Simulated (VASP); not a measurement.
# Electron bands of BaZn₂As₂

BaZn₂As₂ in the tetragonal space group I4/mmm; a = 4.108 Å and c = 13.622 Å. These bands were computed with LDA in VASP (a plane-wave cutoff of 350 eV and 4 × 4 × 4 k-points). Dots are the computed points. Zero is the Fermi level.

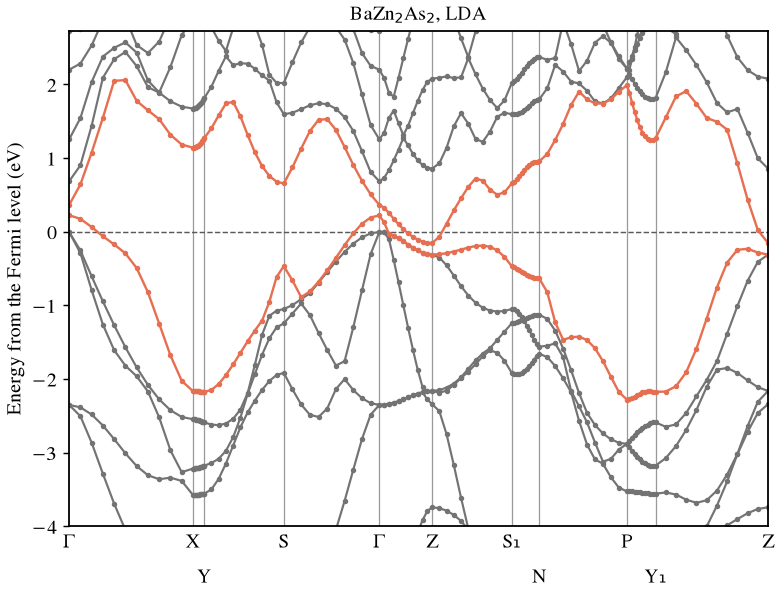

Two bands cross the Fermi level on these lines, so there is no gap. The lowest of them runs from −2.28 eV at P to 0.22 eV at Γ. Another, higher up, runs from −0.15 eV at Z to 2.06 eV between Γ and X (about 45 % of the way from Γ). The run leaves out spin–orbit coupling, which splits some of these bands by up to a few tenths of an eV.
